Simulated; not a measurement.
# The complex V_Ga-H in Ga2O3 (R-3c) at charge −2, part 2 of 2

How does the lattice of Ga2O3 (R-3c) respond to V_Ga-H at charge −2, and which states lie at the filling edge? The model is a cell of 80 host atoms with 1 Ga taken out and 1 H put in.

Plane-wave PAW DFT, PBEsol; relaxation and single points of a defect supercell at fixed charge in a uniform background.

So far: Starting point; Geometry, PBEsol.

### 2. Geometry, PBEsol (continued)

Level of this step: plane-wave PAW DFT, PBEsol; relaxation of all atoms of a defect supercell at fixed charge in a uniform background; PAW set soft_1.

Relaxation path:

```csv
step,energy less that of the first step (eV),largest force component (eV/Å)
1,0.0000,2.0838
2,-1.5505,1.3199
3,-2.0080,5.6896
4,-2.3345,0.5881
5,-2.3626,0.0900
6,-2.3633,0.0684
7,-2.3630,0.0653
8,-2.3659,0.0124
```

Relaxation step 7 was tried and not accepted.

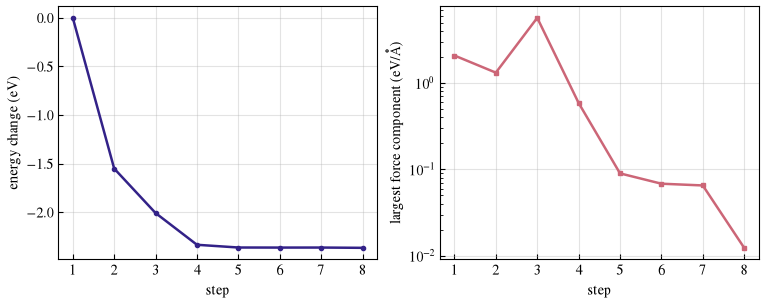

Energy and largest force along the relaxation.

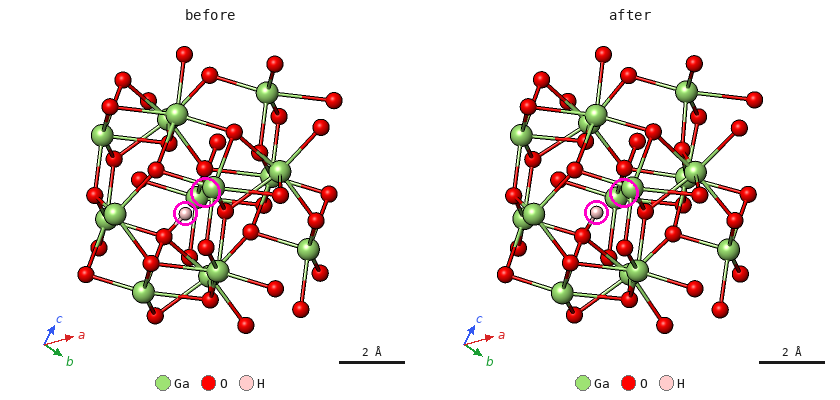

Before and after: the atoms that start within 5 Å of the centre. H80, which moves most, is ringed if it is among them. A ring with no atom in it marks the empty centre.

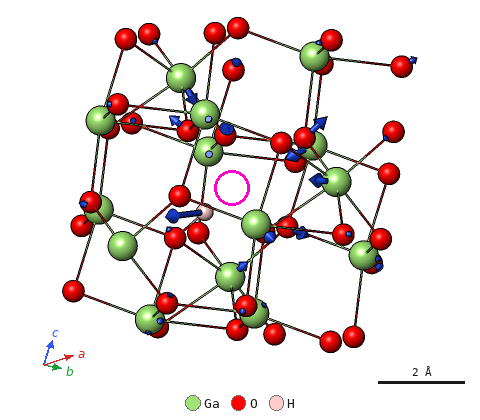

Displacements in the relaxation from the typed sites near the centre, exaggerated, the mean shift taken out; the longest in the cell stands for 0.34 Å. A ring marks the centre wherever it is empty.

The atoms that moved most (Å, from the sites as typed, ahead of the random displacement, the mean shift of all atoms taken out):

```csv
atom,dx,dy,dz,length
H80,0.074,-0.067,-0.330,0.345
Ga73,-0.002,-0.001,-0.176,0.176
Ga41,-0.119,-0.083,-0.015,0.146
O60,0.077,-0.026,0.119,0.144
O39,-0.063,-0.051,0.106,0.134
Ga11,-0.012,0.129,-0.004,0.130
O68,-0.022,0.081,0.096,0.128
O66,0.073,0.062,-0.049,0.108
```

The largest force component ends at 0.0124 eV/Å, within the tolerance of 0.02 eV/Å. The energy fell by 2.37 eV, counted from the randomly displaced start.

The atoms nearest to the centre after the run:

| atom | distance (Å) |
| --- | --- |
| H80 | 1.048 |
| O35 | 1.925 |
| O57 | 2.026 |
| O66 | 2.038 |
| O68 | 2.201 |
| O39 | 2.205 |
| O60 | 2.221 |
| Ga73 | 2.669 |

Neighbours of the added atoms: H80: O35 0.99, O57 2.26, O66 2.37 Å.

### 3. Single point on the relaxed structure

The relaxed structure is kept and the sampling changed to a 2×2×2 shifted mesh. This run also reports how far each state near the gap is spread, and the spin density at the nuclei.

The sampling is now a 2×2×2 shifted mesh.

Input file qm2_M2.point/input.yaml:

```yaml
crystal:
  checkpoint: "../qm2_M2.relax.run"
  host: checkpoint
total_charge: -2
basis:
  ecutwfc: 420
  xc_grid: 2
hamiltonian:
  xc: pbesol
  pseudopotentials: { kind: paw, paw: { folder: soft_1 }, xc_functional: pbe }
kpoints:
  mp_grid: { grid: [2, 2, 2], shift: [0.5, 0.5, 0.5] }
magnetization:
  spin_polarized: true
  initial_magnetization: 2
  spin_locking: { lock_magnetization: hard }
scf:
  occupations: { method: fermi_dirac, width: 0.01 }
  max_iter: 80
output:
  forces: true
  eigenvalues: true
  charged_corrections:
    epsilon: [4.48, 4.48, 4.34]
    static_epsilon: [13.08, 13.08, 18.82]
    defect_position: [0.572138, 0.572138, 0.572138]
  eigenstates: { localisation: true }
  populations: true
  efg: {}
checkpoint:
  read: "../qm2_M2.relax.run"
  write: "../qm2_M2.point.run"
  compress: false
  write_wavefunctions: false
  write_every: 100000
```

Started as:

```bash
> dft run input.yaml --threads 4 --pin off --max-ram 15073MiB --backend cpu --events-out ev --progress --plain --runs-dir out
```

Numbers of over 12 decimals in the logs are rounded to 6 here.

What it wrote:

```text
[...]
crystal.checkpoint: the structure is that of <dir>, a `relax` run, at its step 8: its result, under pbesol at a charge of -2 e; 80 atoms read, 0 with a starting moment; crystal.structure_sha256 for this input is
[...]
Crystal: 80 atoms, lattice volume = 776.784 Å³
Basis set: ecut = 420 eV, 15215 PW (Γ), exchange–correlation on 144×144×144 points (8 copies of the dense FFT grid, shifted against one another)
Bands: 428, of which v1, the nominal top of the filled ones, is band 347 counted from 1 (346 counted from 0)
Symmetry: 1 space group operations
[...]
k-points: 4 of 8 (time reversal used)
[...]
Stability of the state it starts from, as read at its close in the collinear treatment: not read negative (Ritz values of 1 − χ₀K, real part plus size of imaginary part, from 0.87 to 1.1, by its mixing steps under no symmetry); [...]
Starting moments: Σ|m| = 2 μB on 80 of 80 sites; this step starts from the density that it was given
[...]
iter 1 solved again at ethr=1.66e-5 eV; its pass at ethr=3.10e-3 eV (dr2=1.15e-1 eV) is discarded
SCF iter   1: F=—  HF=-142978.866297 eV  |F-HF|=—  |Δ(HF+E_count)|=         —  Δρ=3.21e-3 (↑2.60e-4 ↓3.21e-3)  dr2=1.14e-1  dr2_m=1.83e-2  M=2.000 μB ∫|m|=2.104 μB  β_m=0.30  ethr=1.66e-5  ⟨swp⟩=6.0  Hψ=17983  notcnv=0
[...]
spin=Collinear: Kerker preconditioning applied to the charge; magnetization (m = ρ↑ − ρ↓) channel mixes plain (no charge-response kernel on spin).
SCF iter   2: F=—  HF=-142978.864659 eV  |F-HF|=—  |Δ(HF+E_count)|=   1.64e-3  Δρ=2.25e-3 (↑5.15e-4 ↓2.25e-3)  dr2=5.08e-2  dr2_m=7.41e-3  M=2.000 μB ∫|m|=2.102 μB  β_m=0.25  ethr=1.64e-5  ⟨swp⟩=2.0  Hψ=4108  notcnv=0
[...]
SCF iter  16: F=-142978.861639 eV  HF=-142978.861639 eV  |F-HF|=1.43e-9  |Δ(HF+E_count)|=  4.37e-10  Δρ=5.00e-7 (↑1.97e-7 ↓5.00e-7)  dr2=3.25e-9  dr2_m=3.55e-10  M=2.000 μB ∫|m|=2.100 μB  ethr=1.14e-12  ⟨swp⟩=2.0  Hψ=6154  notcnv=0
SCF 1 converged in 16 iterations: F = -142978.861639 eV  dr2 = 3.25e-9
[...]
SCF converged after 16 iterations
[...]
Magnetization: 2.0000 μB (348.0000 up, 346.0000 down)
Absolute magnetization: 2.0168 μB (∫|ρ↑−ρ↓|, with the PAW one-centre terms)
[...]
Per-site moments (μB) at R_I (Å): [(0.00560985, 0.795331), (0.00599543, 0.793674), (0.00645304, 0.794416), [... 77 left out ...]
Free energy (F): -142978.861639 eV
[...]
Internal energy: -142978.856878 eV  (E = F + TS)
E sigma→0 (E₀):  -142978.859258 eV
Entropy (-TS):   -0.004762 eV (-0.060 meV/atom)
Fermi energy:    10.890319 (↑ 13.185892, ↓ 8.860844) eV
[...]
--- Forces (eV/Å), atoms counted from 1 ---
  atom   1  Ga    -0.01169434     0.00528060     0.00836891
  atom   2  Ga    -0.00674687     0.00454907     0.00014789
  [... 8 atoms left out ...]
  atom  11  Ga     0.03577686    -0.01924548    -0.07291594
  [... 23 atoms left out ...]
  atom  35  O     -0.01025709     0.00451500     0.00713597
  [... 3 atoms left out ...]
  atom  39  O      0.03652378     0.03319163    -0.02024457
  [... 1 atom left out ...]
  atom  41  Ga     0.01382383     0.05139025    -0.06245191
  [... 15 atoms left out ...]
  atom  57  O     -0.03711806     0.02569571     0.00453831
  [... 2 atoms left out ...]
  atom  60  O     -0.03006472     0.01465501    -0.00414453
  [... 5 atoms left out ...]
  atom  66  O     -0.00093517    -0.02853660     0.02162189
  [... 1 atom left out ...]
  atom  68  O     -0.00229138    -0.03263530    -0.00651184
  [... 4 atoms left out ...]
  atom  73  Ga    -0.02089553     0.01101863     0.00009727
  [... 6 atoms left out ...]
  atom  80  H      0.02536400    -0.01072127    -0.00200682
  max |Σ_I F_I| component: 1.38e-5 eV/Å
--- PAW observables at the nuclei: V_zz in 10²¹ V/m², potentials from the cell's mean, atoms counted from 1 ---
  [... 20 lines on atoms farther from the defect left out ...]
  atom  11  Ga V_zz =    +2.696925   η = 0.9184   by run symmetry: allowed
            electrostatic potential = -4134.445639 V   contact ρ = 191122.482808 e/Å³   contact ρ_s (e/Å³): all electrons +1.352959, valence +1.335889
  [... 46 lines on atoms farther from the defect left out ...]
  atom  35  O  V_zz =    +8.941654   η = 0.7656   by run symmetry: allowed
[...]
atom  39  O  V_zz =    -7.014301   η = 0.5767   by run symmetry: allowed
[...]
atom  41  Ga V_zz =    -2.508896   η = 0.8370   by run symmetry: allowed
[...]
atom  57  O  V_zz =    -4.383257   η = 0.4699   by run symmetry: allowed
[...]
atom  60  O  V_zz =    -6.527016   η = 0.6111   by run symmetry: allowed
[...]
atom  66  O  V_zz =    -3.525486   η = 0.8937   by run symmetry: allowed
[...]
atom  68  O  V_zz =    -6.298153   η = 0.6999   by run symmetry: allowed
[...]
atom  73  Ga V_zz =    +1.000612   η = 0.5646   by run symmetry: allowed
[...]
atom  80  H  V_zz =    +3.470017   η = 0.0441   by run symmetry: allowed
[...]
F Makov-Payne    = n/a  (the rows are of the electrons' constant alone; dft place-levels tells what screens the charge)
[...]
--- Band table (eV; the first three rows and the last of 8) ---
[...]
[... further k-points left out ...]
--- Löwdin populations: 80 sites ---
  site symbol       q [e]    m [muB]
     0     Ga     12.0117     0.0170
     1     Ga     12.0109     0.0184
  [... 8 atoms left out ...]
    10     Ga     12.0058     0.0103
  [... 23 atoms left out ...]
    34      O      6.5995     0.0085
  [... 3 atoms left out ...]
    38      O      6.6542     0.0876
  [... 1 atom left out ...]
    40     Ga     12.0032     0.0100
  [... 15 atoms left out ...]
    56      O      6.6182     0.2223
  [... 2 atoms left out ...]
    59      O      6.6400     0.1082
  [... 5 atoms left out ...]
    65      O      6.6173     0.2192
  [... 1 atom left out ...]
    67      O      6.6442     0.1110
  [... 4 atoms left out ...]
    72     Ga     12.0052     0.0081
  [... 6 atoms left out ...]
    79      H      0.5952     0.0008
  spilling = 0.002598 (of n_electrons = 694.000000)
```

It took 6.4 min on 4 threads of Arm Neoverse V1, shared host; peak memory 6.3 GiB; 25 min of CPU time.

The column dr2 measures how far the density is from self-consistency, as an energy; F and HF (Harris–Foulkes) agree once it is small.

Under PBEsol at a 2×2×2 shifted mesh the largest force component on this structure is 0.07 eV/Å.

States next to the filling edge at the first k-point, on the run's own zero (eigenstates.tsv). The participation number counts the atoms that a state is spread over, of 80; bands count from 0.

| spin | band | energy (eV) | occupation | participation | largest share on | share |
| --- | --- | --- | --- | --- | --- | --- |
| down | 340 | 8.487 | 1.00 | 32.7 | O74 | 0.10 |
| down | 341 | 8.530 | 1.00 | 33.5 | O75 | 0.06 |
| down | 342 | 8.585 | 1.00 | 16.4 | O57 | 0.18 |
| down | 343 | 8.736 | 1.00 | 12.0 | O68 | 0.19 |
| down | 344 | 8.772 | 1.00 | 9.6 | O68 | 0.22 |
| down | 345 | 8.820 | 0.98 | 5.4 | O60 | 0.40 |
| down | 346 | 8.949 | 0.00 | 8.3 | O66 | 0.23 |
| down | 347 | 11.900 | 0.00 | 78.9 | Ga3 | 0.02 |
| down | 348 | 13.703 | 0.00 | 78.6 | Ga2 | 0.02 |
| down | 349 | 14.768 | 0.00 | 54.2 | Ga24 | 0.05 |
| down | 350 | 14.793 | 0.00 | 58.6 | Ga14 | 0.05 |
| up | 342 | 8.480 | 1.00 | 32.3 | O76 | 0.08 |
| up | 343 | 8.528 | 1.00 | 13.7 | O66 | 0.18 |
| up | 344 | 8.585 | 1.00 | 17.7 | O68 | 0.17 |
| up | 345 | 8.634 | 1.00 | 10.4 | O60 | 0.22 |
| up | 346 | 8.687 | 1.00 | 10.6 | O39 | 0.23 |
| up | 347 | 11.857 | 1.00 | 78.8 | Ga3 | 0.02 |
| up | 348 | 13.662 | 0.00 | 78.7 | Ga2 | 0.02 |
| up | 349 | 14.734 | 0.00 | 53.8 | Ga21 | 0.05 |
| up | 350 | 14.757 | 0.00 | 58.5 | Ga14 | 0.05 |
| up | 351 | 14.773 | 0.00 | 53.1 | Ga3 | 0.05 |
| up | 352 | 14.971 | 0.00 | 72.0 | Ga22 | 0.03 |

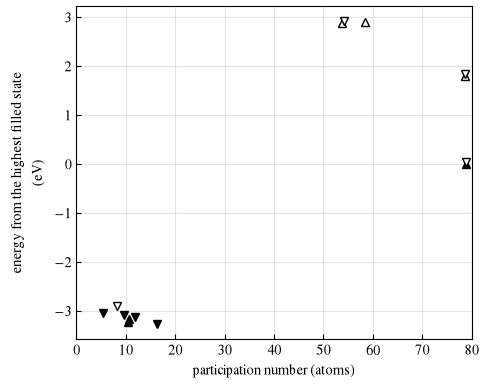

States next to the filling edge at the first k-point: energy against spread. Filled marks are occupied, open marks empty; triangles up and down are the spins.

Löwdin populations of the atoms near the centre, and their excess over far atoms of the same element, which can also hold differences between inequivalent host sites (the log counts sites from 0):

```
atom  distance from the centre (Å)  electrons  excess
 H80                          1.05      0.595       -
 O35                          1.92      6.600  -0.057
 O57                          2.03      6.618  -0.038
 O66                          2.04      6.617  -0.039
 O68                          2.20      6.644  -0.012
 O39                          2.20      6.654  -0.002
 O60                          2.22      6.640  -0.016
Ga73                          2.67     12.005  -0.004
```

The largest moments in the atoms' spheres: O57 0.18, O66 0.18, O68 0.09, O60 0.09, O39 0.07, O5 0.06 μB.

Isotropic hyperfine couplings from the contact spin densities (Fermi contact term with core polarisation, no dipolar part), the largest:

```
atom  isotope  distance from the centre (Å)  contact spin density (e/Å³)  A (MHz)
 Ga3     69Ga                          7.30                         2.11    167.8
 Ga2     69Ga                          6.17                         1.94    154.8
Ga14     69Ga                          5.75                         1.91    152.3
Ga22     69Ga                          3.67                         1.89    150.9
Ga24     69Ga                          5.74                         1.88    150.3
Ga44     69Ga                          5.75                         1.86    148.2
Ga61     69Ga                          5.85                         1.84    146.9
Ga13     69Ga                          5.00                         1.80    143.2
Ga43     69Ga                          4.99                         1.79    142.8
 Ga1     69Ga                          3.89                         1.79    142.8
```

From the caveats of place-levels on the PBEsol run of this state at a 2×2×2 shifted mesh, each cut to its opening words:

- charge −2 (2 μB): it parts from the run at its places by a charge that spreads by about 3.6 Å along one vector (1.4 Å or more is wide), by its potential at epsilon [4.48, 4.48, [...]
- charge −2 (2 μB): its moments are held at its close (magnetization.spin_locking), by a field of 2.022 eV a Bohr magneton, and its energy and levels are of the state that this [...]

### 4. Results

- charge: −2
- total moment: 2.00 μB, locked in the input
- energy over the lowest state of this charge, uncorrected: 3.72 eV
- energy gained in the first finished relaxation of this state as set up: 2.37 eV, from the start as set up
- largest displacement from the places given at the start: 0.34 Å
- atoms nearest to the centre: H 1.05, O 1.92, O 2.03, O 2.04, O 2.20, O 2.20, O 2.22 Å
- states at the filling edge: filled in part
- largest moment in an atom's sphere: 0.18 μB on O57; 1 other comes within a tenth of that

What this shows: At charge −2 the cell relaxes by 2.37 eV from its start (a figure that depends in part on that start) in its first finished relaxation; after the last one (PBEsol) atoms stand up to 0.34 Å from the places given at the start. place-levels (PBEsol) holds charge −2 at 0 μB (lowest) and 2 μB (3.65 eV over the lowest), and puts (−1/−2) at 0.72 eV above the valence top, with a gap of 2.70 eV. Another run of this charge, with another spin or start, lies 3.72 eV lower under PBEsol at a 2×2×2 shifted mesh, so this is not the ground state. The energy fell by 2.366 eV from the randomly displaced start; against the sites as typed, H80 ends farthest off, by 0.34 Å, once the mean shift is taken out. Under PBEsol at a 2×2×2 shifted mesh, some levels at the filling edge are filled in part, under a smearing of 0.01 eV. Under PBEsol the spin or a carrier reads as spread out; as far as it is, those hyperfine couplings shrink as the cell grows and aren't those of a centre alone. Limits: PBEsol makes the gap too small and tends to spread out bound carriers.

[Logs are printed without paths, hosts, clocks, repeated set-up lines and the standing remarks that a program may print on its own settings, such as how far it seeks lower states.]

[Hosts, paths, dates, database ids (printed as entryN), source tags and the programs' standing remarks are cut or masked in the printed files.]

[A defect's name tells the site on which it was built; relaxed atoms can leave that site.]

[For some hosts the program warned that the k-mesh of the response run may be too coarse for force constants and the static dielectric constant; such warnings are not shown here.]
